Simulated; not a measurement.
## Sb_Ca in CaO (Fm-3m), charge 0

One charge state (0) of a substitutional impurity in CaO (Fm-3m), run in a cell of 54 host atoms with 1 Ca taken out and 1 Sb put in.

Program: an electronic-structure code. Level of theory: plane-wave PAW DFT, r2SCAN; relaxation and single points of a defect supercell. Results are calculated unless marked as measured.

### 1. Starting point

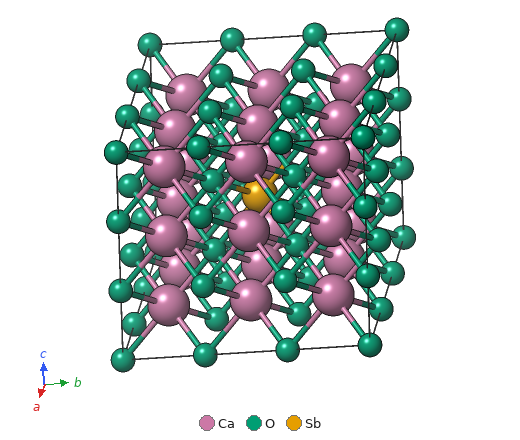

Start, viewed slightly off an axis; calcium pink, oxygen teal, antimony orange. Bonds to atoms that aren't drawn are left out. Some periodic images of atoms are drawn too.

The cell holds 54 atoms: 26 Ca, 27 O and 1 Sb. Its edges and angles: a = 10.173 Å, b = 10.173 Å, c = 10.173 Å, α = 60.0°, β = 60.0°, γ = 60.0°. It derives from CaO (space group Fm-3m). Nearest the centre at fractional (0.667, 0.667, 0.333): Sb51 at 0.00 Å, O28 at 2.40 Å, O44 at 2.40 Å, O32 at 2.40 Å, O34 at 2.40 Å, O46 at 2.40 Å, O50 at 2.40 Å, Ca21 at 3.39 Å.

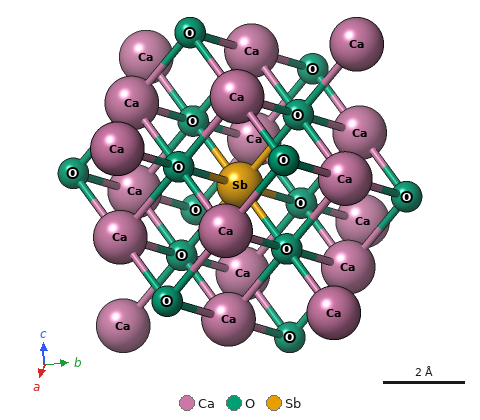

The atoms within 5 Å of the centre.

Screening for the image-charge correction: ε∞ = 3.85, ε0 = 16.67, computed on the host (DFPT, PBEsol, on the r2SCAN cell), and a cell off the functional's own equilibrium shifts the ionic part.

The cell's shortest repeat is 10.2 Å.

The total moment is held at 1 μB.

### 2. Relaxation, r2SCAN

Each atom starts 0.05 Å or so off its site in a random direction: a symmetric start keeps its symmetry, and would miss off-centre moves and Jahn–Teller distortions. Forces are taken at one point at (¼, ¼, ¼). The electron count is odd, so at least one spin is unpaired; this run locks the moment at 1 μB.

File q0_M1.relax/input.yaml:

```yaml
crystal:
  lattice:
    - [0.0, 7.19307716, 7.19307716]
    - [7.19307716, 0.0, 7.19307716]
    - [7.19307716, 7.19307716, 0.0]
  atoms:
    - { symbol: Ca, position: [0.0, 0.0, 0.0] }
    - { symbol: O, position: [0.16666667, 0.16666667, 0.16666667] }
    - { symbol: Ca, position: [0.0, 0.0, 0.33333333] }
    - { symbol: O, position: [0.16666667, 0.16666667, 0.5] }
    - { symbol: Ca, position: [0.0, 0.0, 0.66666667] }
    - { symbol: O, position: [0.16666667, 0.16666667, 0.83333333] }
    - { symbol: Ca, position: [0.0, 0.33333333, 0.0] }
    - { symbol: O, position: [0.16666667, 0.5, 0.16666667] }
    - { symbol: Ca, position: [0.0, 0.33333333, 0.33333333] }
    - { symbol: O, position: [0.16666667, 0.5, 0.5] }
    - { symbol: Ca, position: [0.0, 0.33333333, 0.66666667] }
    - { symbol: O, position: [0.16666667, 0.5, 0.83333333] }
    - { symbol: Ca, position: [0.0, 0.66666667, 0.0] }
    - { symbol: O, position: [0.16666667, 0.83333333, 0.16666667] }
    - { symbol: Ca, position: [0.0, 0.66666667, 0.33333333] }
    - { symbol: O, position: [0.16666667, 0.83333333, 0.5] }
    - { symbol: Ca, position: [0.0, 0.66666667, 0.66666667] }
    - { symbol: O, position: [0.16666667, 0.83333333, 0.83333333] }
    - { symbol: Ca, position: [0.33333333, 0.0, 0.0] }
    - { symbol: O, position: [0.5, 0.16666667, 0.16666667] }
    - { symbol: Ca, position: [0.33333333, 0.0, 0.33333333] }
    - { symbol: O, position: [0.5, 0.16666667, 0.5] }
    - { symbol: Ca, position: [0.33333333, 0.0, 0.66666667] }
    - { symbol: O, position: [0.5, 0.16666667, 0.83333333] }
    - { symbol: Ca, position: [0.33333333, 0.33333333, 0.0] }
    - { symbol: O, position: [0.5, 0.5, 0.16666667] }
    - { symbol: Ca, position: [0.33333333, 0.33333333, 0.33333333] }
    - { symbol: O, position: [0.5, 0.5, 0.5] }
    - { symbol: Ca, position: [0.33333333, 0.33333333, 0.66666667] }
    - { symbol: O, position: [0.5, 0.5, 0.83333333] }
    - { symbol: Ca, position: [0.33333333, 0.66666667, 0.0] }
    - { symbol: O, position: [0.5, 0.83333333, 0.16666667] }
    - { symbol: Ca, position: [0.33333333, 0.66666667, 0.33333333] }
    - { symbol: O, position: [0.5, 0.83333333, 0.5] }
    - { symbol: Ca, position: [0.33333333, 0.66666667, 0.66666667] }
    - { symbol: O, position: [0.5, 0.83333333, 0.83333333] }
    - { symbol: Ca, position: [0.66666667, 0.0, 0.0] }
    - { symbol: O, position: [0.83333333, 0.16666667, 0.16666667] }
    - { symbol: Ca, position: [0.66666667, 0.0, 0.33333333] }
    - { symbol: O, position: [0.83333333, 0.16666667, 0.5] }
    - { symbol: Ca, position: [0.66666667, 0.0, 0.66666667] }
    - { symbol: O, position: [0.83333333, 0.16666667, 0.83333333] }
    - { symbol: Ca, position: [0.66666667, 0.33333333, 0.0] }
    - { symbol: O, position: [0.83333333, 0.5, 0.16666667] }
    - { symbol: Ca, position: [0.66666667, 0.33333333, 0.33333333] }
    - { symbol: O, position: [0.83333333, 0.5, 0.5] }
    - { symbol: Ca, position: [0.66666667, 0.33333333, 0.66666667] }
    - { symbol: O, position: [0.83333333, 0.5, 0.83333333] }
    - { symbol: Ca, position: [0.66666667, 0.66666667, 0.0] }
    - { symbol: O, position: [0.83333333, 0.83333333, 0.16666667] }
    - { symbol: Sb, position: [0.66666667, 0.66666667, 0.33333333] }
    - { symbol: O, position: [0.83333333, 0.83333333, 0.5] }
    - { symbol: Ca, position: [0.66666667, 0.66666667, 0.66666667] }
    - { symbol: O, position: [0.83333333, 0.83333333, 0.83333333] }
  host:
    repeats: [3, 3, 3]
    atoms:
      - { symbol: Ca, position: [0.0, 0.0, 0.0] }
      - { symbol: O, position: [0.5, 0.5, 0.5] }
basis:
  ecutwfc: 500
  xc_grid: 2
hamiltonian:
  xc: r2scan
  pseudopotentials: { kind: paw, paw: { folder: soft_1 } }
kpoints:
  mp_grid: { grid: [1, 1, 1], shift: [0.25, 0.25, 0.25] }
magnetization:
  spin_polarized: true
  initial_magnetization: 1
  spin_locking: { lock_magnetization: hard }
scf:
  occupations: { method: fixed }
  max_iter: 80
output:
  forces: true
  charged_corrections:
    epsilon: 3.85
    static_epsilon: 16.67
    defect_position: [0.666667, 0.666667, 0.333333]
relax:
  f_tol: 0.02
  max_steps: 80
  random_displacement: { amplitude: 0.05, seed: 1112 }
checkpoint:
  write: "../q0_M1.relax.run"
  compress: false
  write_wavefunctions: true
  write_every: 100000
```

Run with:

```
$ dft run input.yaml --threads 4 --pin off --max-ram 15073MiB --backend cpu --events-out ev --progress --plain --runs-dir out
```

Numbers of over 12 decimals in the logs are rounded to 6 here.

Output:

```text
[... repeated set-up lines and file paths are left out, and long positions are rounded to six places ...]
Warning: This run holds its total moment fixed (magnetization.spin_locking.lock_magnetization: hard) and mixes its density by anderson or broyden (scf.mixing.algorithm, typed or taken by auto). [...]
Engine: dft, aarch64-unknown-linux-gnu
Pseudopotentials: kind: paw
Pseudopotential: Ca, paw, valence charge 10, recommended cutoff 500 eV (meta_gga), soft_1/Ca.paw
Pseudopotential: O, paw, valence charge 6, recommended cutoff 500 eV (meta_gga), soft_1/O.paw
Pseudopotential: Sb, paw, valence charge 15, recommended cutoff 500 eV (meta_gga), soft_1/Sb.paw
Functional definition: r2SCAN
  parameter k0 = 0.174
  parameter k1 = 0.065
  parameter a1 = 4.9479
  exchange = r2scan_x(k0 = k0, k1 = k1, a1 = a1)
  correlation = r2scan_c
Crystal: 54 atoms, lattice volume = 744.345 Å³
Basis set: ecut = 500 eV, 18883 PW (Γ), exchange–correlation on 150×150×150 points (8 copies of the dense FFT grid, shifted against one another)
Bands: 273, of which v1, the nominal top of the filled ones, is band 219 counted from 1 (218 counted from 0)
Symmetry: 1 space group operations
k-points: 1
Non-local potential: Ca, projectors of the file, l = 0: 3, l = 1: 2, l = 2: 2
Non-local potential: O, projectors of the file, l = 0: 2, l = 1: 2, l = 2: 1
Non-local potential: Sb, projectors of the file, l = 0: 2, l = 1: 2, l = 2: 2, l = 3: 1
PAW form: soft (Blöchl's): semilocal exchange-correlation on the pseudo side does not see the compensation charge
PAW frozen core: Ca, regenerated for the run's functional (the file was generated under x = pbe(κ = 0.804, μ = 0.219515), c = pbe(β = 0.066725))
PAW frozen core: O, regenerated for the run's functional (the file was generated under x = pbe(κ = 0.804, μ = 0.219515), c = pbe(β = 0.066725))
PAW frozen core: Sb, regenerated for the run's functional (the file was generated under x = pbe(κ = 0.804, μ = 0.219515), c = pbe(β = 0.066725))
PAW one-centre angular grid: Ca, 302 points (default); XC on 160 Gauss nodes
PAW one-centre angular grid: O, 302 points (default); XC on 160 Gauss nodes
PAW one-centre angular grid: Sb, 590 points (default); XC on 160 Gauss nodes
Initial density: superposition of atomic densities (chi_scale 0.1, normalization cell, long waves kept (reshape's long-wave potential 0.29 eV rms))
Starting moments: Σ|m| = 1 μB on 54 of 54 sites
Initial wavefunctions: pseudopotential atomic-orbital guess
Functional: x = r2scan, c = r2scan; τ floored in thin density (d = 2e-4 eV/Å³)
SCF iter   1: F=—  HF=-69322.494686 eV  |F-HF|=—  |Δ(HF+E_count)|=         —  Δρ=4.53e-2 (↑4.53e-2 ↓4.46e-2)  dr2=8.09e1  dr2_τ=3.57e-1  dr2_m=1.12e-2  M=1.000 μB ∫|m|=1.017 μB  β_m=1.20  ethr=3.10e-3  ⟨swp⟩=9.0  Hψ=2305  notcnv=0  defer=108
preconditioner: auto → Resta (q_TF=auto, 2.497 Å⁻¹)  ε∞=3.1  [insulator: Δε(μ)=0.053 eV  Ē_g=18.363 eV  n_scr=180 (ndim 8)  ℏωp=26.7 eV  f_vac=0.000  ε∞_Penn≈3.1]
spin=Collinear: Resta preconditioning applied to the charge; magnetization (m = ρ↑ − ρ↓) channel mixes plain (no charge-response kernel on spin).
SCF iter   2: F=—  HF=-69311.622432 eV  |F-HF|=—  |Δ(HF+E_count)|=    1.09e1  Δρ=1.98e-2 (↑1.98e-2 ↓1.98e-2)  dr2=1.98e1  dr2_τ=2.31e-1  dr2_m=8.32e-4  M=1.000 μB ∫|m|=1.063 μB  β_m=1.20  ethr=3.10e-3  ⟨swp⟩=5.0  Hψ=1275  notcnv=0  defer=103  κ⁻¹=1.0e0(r=1)
SCF iter   3: F=—  HF=-69308.994296 eV  |F-HF|=—  |Δ(HF+E_count)|=    2.63e0  Δρ=1.19e-2 (↑1.19e-2 ↓1.19e-2)  dr2=6.74e0  dr2_τ=5.49e-2  dr2_m=3.07e-4  M=1.000 μB ∫|m|=1.086 μB  β_m=1.20  ethr=3.10e-3  ⟨swp⟩=3.0  Hψ=763  notcnv=0  defer=104  κ⁻¹=6.0e-2(r=2)
SCF iter   4: F=—  HF=-69309.599824 eV  |F-HF|=—  |Δ(HF+E_count)|=   6.06e-1  Δρ=8.02e-3 (↑8.02e-3 ↓5.11e-3)  dr2=1.73e0  dr2_τ=1.81e-2  dr2_m=7.90e-2  M=1.000 μB ∫|m|=1.132 μB  β_m=1.20  ethr=1.54e-3  ⟨swp⟩=8.0  Hψ=1179  notcnv=0  defer=104  κ⁻¹=1.5e-2(r=3)
SCF iter   5: F=—  HF=-69309.674136 eV  |F-HF|=—  |Δ(HF+E_count)|=   7.43e-2  Δρ=5.56e-3 (↑5.56e-3 ↓4.48e-3)  dr2=1.04e0  dr2_τ=9.25e-3  dr2_m=1.14e-2  M=1.000 μB ∫|m|=1.106 μB  β_m=1.20  ethr=3.96e-4  ⟨swp⟩=3.5  Hψ=873  notcnv=0  defer=105  κ⁻¹=1.7e-3(r=4)
SCF iter   6: F=—  HF=-69309.706840 eV  |F-HF|=—  |Δ(HF+E_count)|=   3.27e-2  Δρ=2.75e-3 (↑2.55e-3 ↓2.75e-3)  dr2=1.84e-1  dr2_τ=2.30e-3  dr2_m=3.79e-3  M=1.000 μB ∫|m|=1.134 μB  β_m=1.20  ethr=2.39e-4  ⟨swp⟩=4.5  Hψ=870  notcnv=0  defer=104  κ⁻¹=8.1e-4(r=5)
SCF iter   7: F=—  HF=-69309.758303 eV  |F-HF|=—  |Δ(HF+E_count)|=   5.15e-2  Δρ=1.55e-3 (↑1.55e-3 ↓1.10e-3)  dr2=4.92e-2  dr2_τ=5.57e-4  dr2_m=2.81e-3  M=1.000 μB ∫|m|=1.124 μB  β_m=1.20  ethr=4.21e-5  ⟨swp⟩=4.0  Hψ=1291  notcnv=0  defer=105  κ⁻¹=6.0e-4(r=6)
SCF iter   8: F=—  HF=-69309.763301 eV  |F-HF|=—  |Δ(HF+E_count)|=   5.00e-3  Δρ=5.69e-4 (↑5.43e-4 ↓5.69e-4)  dr2=6.61e-3  dr2_τ=1.35e-4  dr2_m=1.28e-4  M=1.000 μB ∫|m|=1.111 μB  β_m=1.20  ethr=1.13e-5  ⟨swp⟩=5.5  Hψ=1017  notcnv=0  defer=105  κ⁻¹=1.6e-4(r=7)
SCF iter   9: F=—  HF=-69309.767359 eV  |F-HF|=—  |Δ(HF+E_count)|=   4.06e-3  Δρ=3.68e-4 (↑3.68e-4 ↓2.97e-4)  dr2=2.40e-3  dr2_τ=4.62e-5  dr2_m=7.93e-5  M=1.000 μB ∫|m|=1.112 μB  β_m=1.20  ethr=1.51e-6  ⟨swp⟩=3.5  Hψ=1019  notcnv=0  defer=105  κ⁻¹=3.3e-5(r=8)
SCF iter  10: F=—  HF=-69309.768591 eV  |F-HF|=—  |Δ(HF+E_count)|=   1.23e-3  Δρ=3.29e-4 (↑3.29e-4 ↓1.90e-4)  dr2=2.20e-3  dr2_τ=1.71e-5  dr2_m=6.89e-5  M=1.000 μB ∫|m|=1.115 μB  β_m=1.20  ethr=5.49e-7  ⟨swp⟩=3.5  Hψ=1009  notcnv=0  defer=105  κ⁻¹=9.5e-6(r=8)
SCF iter  11: F=—  HF=-69309.768803 eV  |F-HF|=—  |Δ(HF+E_count)|=   2.13e-4  Δρ=2.78e-4 (↑2.78e-4 ↓1.82e-4)  dr2=1.64e-3  dr2_τ=1.10e-5  dr2_m=2.89e-5  M=1.000 μB ∫|m|=1.115 μB  β_m=1.20  ethr=5.04e-7  ⟨swp⟩=3.0  Hψ=834  notcnv=0  defer=105  κ⁻¹=3.0e-6(r=8)
SCF iter  12: F=—  HF=-69309.768792 eV  |F-HF|=—  |Δ(HF+E_count)|=   1.14e-5  Δρ=1.01e-4 (↑9.07e-5 ↓1.01e-4)  dr2=2.07e-4  dr2_τ=2.55e-6  dr2_m=1.09e-5  M=1.000 μB ∫|m|=1.118 μB  β_m=1.20  ethr=3.76e-7  ⟨swp⟩=4.0  Hψ=1013  notcnv=0  defer=105  κ⁻¹=2.5e-5(r=8)
SCF iter  13: F=—  HF=-69309.768854 eV  |F-HF|=—  |Δ(HF+E_count)|=   6.24e-5  Δρ=8.42e-5 (↑8.42e-5 ↓4.31e-5)  dr2=7.56e-5  dr2_τ=9.25e-7  dr2_m=1.29e-5  M=1.000 μB ∫|m|=1.118 μB  β_m=1.20  ethr=4.73e-8  ⟨swp⟩=2.5  Hψ=920  notcnv=0  defer=105  κ⁻¹=3.2e-5(r=8)
SCF iter  14: F=—  HF=-69309.768990 eV  |F-HF|=—  |Δ(HF+E_count)|=   1.36e-4  Δρ=4.72e-5 (↑4.72e-5 ↓1.99e-5)  dr2=2.46e-5  dr2_τ=2.98e-7  dr2_m=3.30e-6  M=1.000 μB ∫|m|=1.117 μB  β_m=1.20  ethr=1.73e-8  ⟨swp⟩=4.0  Hψ=1083  notcnv=0  defer=105  κ⁻¹=2.5e-5(r=8)
[...]
relax step   5: F+E_penalty+E_count = -69310.70758112 eV  Δ(F+E_penalty+E_count) = -3.544e-2 eV  max|allowed force component| = 1.716e-1 eV/Å  Δτ_max = 0.0464 Å  (7 SCF iters, dr2 threshold 3.02e-5 eV, accepted)
relax step   6: F+E_penalty+E_count = -69310.74219696 eV  Δ(F+E_penalty+E_count) = -3.462e-2 eV  max|allowed force component| = 2.190e-1 eV/Å  Δτ_max = 0.0714 Å  (9 SCF iters, dr2 threshold 7.35e-6 eV, accepted)
relax step   7: F+E_penalty+E_count = -69310.64496293 eV  Δ(F+E_penalty+E_count) = +9.723e-2 eV  max|allowed force component| = 1.052e0 eV/Å  Δτ_max = 0.1953 Å  (9 SCF iters, dr2 threshold 1.20e-5 eV, rejected (line search))
relax step   8: F+E_penalty+E_count = -69310.78039744 eV  Δ(F+E_penalty+E_count) = -3.820e-2 eV  max|allowed force component| = 2.553e-1 eV/Å  Δτ_max = 0.0549 Å  (12 SCF iters, accepted)
relax step   9: F+E_penalty+E_count = -69310.81266621 eV  Δ(F+E_penalty+E_count) = -3.227e-2 eV  max|allowed force component| = 3.039e-1 eV/Å  Δτ_max = 0.0976 Å  (8 SCF iters, dr2 threshold 6.52e-5 eV, accepted)
relax step  10: F+E_penalty+E_count = -69310.78501108 eV  Δ(F+E_penalty+E_count) = +2.766e-2 eV  max|allowed force component| = 3.641e-1 eV/Å  Δτ_max = 0.0979 Å  (7 SCF iters, dr2 threshold 9.24e-5 eV, rejected (line search))
relax step  11: F+E_penalty+E_count = -69310.84127521 eV  Δ(F+E_penalty+E_count) = -2.861e-2 eV  max|allowed force component| = 2.243e-1 eV/Å  Δτ_max = 0.0490 Å  (10 SCF iters, accepted)
relax step  12: F+E_penalty+E_count = -69310.85841408 eV  Δ(F+E_penalty+E_count) = -1.714e-2 eV  max|allowed force component| = 7.422e-2 eV/Å  Δτ_max = 0.0750 Å  (8 SCF iters, dr2 threshold 2.74e-5 eV, accepted)
relax step  13: F+E_penalty+E_count = -69310.86050777 eV  Δ(F+E_penalty+E_count) = -2.094e-3 eV  max|allowed force component| = 1.632e-2 eV/Å  Δτ_max = 0.0293 Å  (9 SCF iters, dr2 threshold 6.03e-7 eV, accepted)
iter 1 solved again at ethr=8.32e-12 eV; its pass at ethr=3.10e-3 eV (dr2=3.64e-8 eV) is discarded
SCF iter   1: F=—  HF=-69310.860508 eV  |F-HF|=—  |Δ(HF+E_count)|=         —  Δρ=1.40e-6 (↑1.40e-6 ↓1.39e-6)  dr2=3.63e-8  dr2_τ=6.27e-10  dr2_m=1.38e-9  M=1.000 μB ∫|m|=1.146 μB  β_m=1.20  ethr=8.32e-12  ⟨swp⟩=1.0  Hψ=1332  notcnv=0  defer=92
SCF iter   2: F=-69310.860508 eV  HF=-69310.860508 eV  |F-HF|=6.94e-9  |Δ(HF+E_count)|=   1.13e-8  Δρ=9.85e-7 (↑9.85e-7 ↓9.55e-7)  dr2=1.89e-8  dr2_τ=2.87e-10  dr2_m=1.88e-10  M=1.000 μB ∫|m|=1.146 μB  ethr=8.32e-12  ⟨swp⟩=2.0  Hψ=1537  notcnv=0
SCF 14 converged in 2 iterations: F = -69310.860508 eV  dr2 = 1.89e-8
relax step  14: F+E_penalty+E_count = -69310.86050778 eV  Δ(F+E_penalty+E_count) = -6.941e-9 eV  max|allowed force component| = 1.632e-2 eV/Å  Δτ_max = 0.0000 Å  (2 SCF iters, accepted)
NSCF: frozen V_eff on 1 k-points
the band table was solved once a step of the walk had ended and its energy, with any forces and stress, was formed, with the checks that follow a solve (2453 applications of the Hamiltonian). They found nothing against the state; [...]
iter 1 solved again at ethr=4.33e-12 eV; its pass at ethr=3.10e-3 eV (dr2=1.89e-8 eV) is discarded
SCF iter   1: F=—  HF=-69310.860508 eV  |F-HF|=—  |Δ(HF+E_count)|=         —  Δρ=9.85e-7 (↑9.85e-7 ↓9.55e-7)  dr2=1.89e-8  dr2_τ=2.87e-10  dr2_m=1.88e-10  M=1.000 μB ∫|m|=1.146 μB  β_m=1.20  ethr=4.33e-12  ⟨swp⟩=1.5  Hψ=1517  notcnv=0
SCF iter   2: F=-69310.860508 eV  HF=-69310.860508 eV  |F-HF|=4.82e-9  |Δ(HF+E_count)|=   4.32e-9  Δρ=7.15e-7 (↑7.15e-7 ↓7.02e-7)  dr2=1.04e-8  dr2_τ=1.59e-10  dr2_m=3.19e-11  M=1.000 μB ∫|m|=1.146 μB  ethr=4.32e-12  ⟨swp⟩=3.0  Hψ=1241  notcnv=0
SCF 15 converged in 2 iterations: F = -69310.860508 eV  dr2 = 1.04e-8
NSCF: frozen V_eff on 1 k-points
the band table was solved once a step of the walk had ended and its energy, with any forces and stress, was formed, with the checks that follow a solve (1795 applications of the Hamiltonian). They found nothing against the state; [...]
SCF converged after 2 iterations
Stability not checked: this state was not tested for a lower state beside it, because the mixer in use, unlike msr1, does not test its closes by its own steps (another_mixer; see scf.mixing.algorithm and scf.lower_state_search)
Magnetization: 1.0000 μB (219.0000 up, 218.0000 down)
Absolute magnetization: 1.1544 μB (∫|ρ↑−ρ↓|, with the PAW one-centre terms)
Spin contamination: 0.0060 ħ² per cell (⟨S²⟩ above its minimum at these occupations)
Per-site moments (μB) at R_I (Å): [(0.000799837, 0.975383), (-0.000332687, 0.976380), (3.465573909749786e-5, 0.988381), [... 51 left out ...]
Free energy (F): -69310.860508 eV
Harris-Foulkes:  -69310.860508 eV  (|F-HF|=4.82e-9)
Internal energy: -69310.860508 eV  (E = F + TS)
E sigma→0 (E₀):  -69310.860508 eV
Fermi energy:    10.734132 (↑ 10.734132, ↓ 8.591717) eV
--- Per-component energies (eV) ---
  E_band       = -3040.114993
  E_kinetic    = 11433.420102
  E_local      = -24703.268512  (includes V_loc(G=0)·N_el)
  E_nonlocal   = 4114.451959
  E_hartree    = 8322.377344
  E_xc         = -5370.140430
  E_vxc        = -7614.064323  (∫ρ·V_xc dr)
  E_paw        = -31657.384482  (= ΣΔE_a)
  E_vpaw       = -3382.990217  (= ΣTr[D̂ρ^β])
  E_aug_tail   = 0.007272  (compensation charges beyond the density's cutoff)
  E_vtau       = 467.574003  (kinetic-family band-sum trace: ∫τ·v_τ [+ j·A + Jᵃ·Aᵃ] dr)
  E_ewald      = -31444.230104
  E_core_change = -6.093657  (= ΣΔE_core)
  E_smearing   = -0.000000  (= −TS)
  E_closure    = 0.000000  (closes the sum)
  Σ components = -69310.860508   (vs F -69310.860508, Δ=0.00e0)
--- Forces (eV/Å), atoms counted from 1 ---
  atom   1  Ca     0.00075441     0.00251572     0.00111979
  atom   2  O     -0.00393201    -0.00239886     0.00035341
  [... 25 atoms left out ...]
  atom  28  O     -0.00563494     0.00116166     0.00409629
  [... 3 atoms left out ...]
  atom  32  O     -0.01292660     0.01483228     0.00679673
  atom  33  Ca     0.00346496    -0.00369051    -0.00404725
  atom  34  O      0.00992518     0.00696640     0.00346166
  atom  35  Ca     0.00610619    -0.00117345    -0.00016729
  [... 8 atoms left out ...]
  atom  44  O      0.00876217    -0.00041863    -0.00392697
  atom  45  Ca    -0.00393249     0.00051465    -0.00112593
  atom  46  O      0.00510573    -0.01276533    -0.00268912
  [... 3 atoms left out ...]
  atom  50  O      0.00267951    -0.00026072     0.00076790
  atom  51  Sb    -0.01539206    -0.00446762    -0.01171064
  [... 3 atoms left out ...]
  max |Σ_I F_I| component: 5.12e-2 eV/Å
--- Band table (eV) ---
  k-point 0 ↑: bands = ["-31.4827", "-31.4603", "-31.4482", "-31.4343", [... 265 left out ...] "16.0370", "16.0446", "16.0603", "16.0969"]
  k-point 0 ↓: bands = ["-31.4828", "-31.4605", "-31.4484", "-31.4345", [... 265 left out ...] "16.0406", "16.0502", "16.0631", "16.1004"]
--- Relaxed structure (14 steps of the walk, 12 accepted, 0 SCFs on fresh bases) ---
  F+E_penalty+E_count = -69310.86050778 eV   max|allowed force component| = 1.632e-2 eV/Å
  atoms:
    - { symbol: Ca, position: [-0.001314, -0.001492, 0.001876] }
    - { symbol: O, position: [0.162041, 0.170671, 0.167631] }
    [... 25 atoms left out ...]
    - { symbol: O, position: [0.498813, 0.499451, 0.502983] }
    [... 3 atoms left out ...]
    - { symbol: O, position: [0.476277, 0.857593, 0.144415] }
    - { symbol: Ca, position: [0.333270, 0.671151, 0.329831] }
    - { symbol: O, position: [0.501052, 0.832304, 0.497677] }
    - { symbol: Ca, position: [0.331409, 0.665663, 0.669123] }
    [... 8 atoms left out ...]
    - { symbol: O, position: [0.835910, 0.498051, 0.166056] }
    - { symbol: Ca, position: [0.666833, 0.333695, 0.334155] }
    - { symbol: O, position: [0.856681, 0.473901, 0.523798] }
    [... 3 atoms left out ...]
    - { symbol: O, position: [0.830602, 0.833222, 0.168589] }
    - { symbol: Sb, position: [0.665188, 0.671526, 0.335615] }
    [... 3 atoms left out ...]
```

Run time: 8.6 min. Hardware: 4 threads of Arm Neoverse V1, shared host; peak memory 3.2 GiB.

[end of part 1 of 2]

[Logs are printed without paths, hosts, clocks, repeated set-up lines and the standing remarks that a program may print on its own settings, such as how far it seeks lower states.]

[Hosts, paths, dates, database ids (printed as entryN), source tags and the programs' standing remarks are cut or masked in the printed files.]

[A defect's name tells the site on which it was built; relaxed atoms can leave that site.]

[For some hosts the program warned that the k-mesh of the response run may be too coarse for force constants and the static dielectric constant; such warnings are not shown here.]
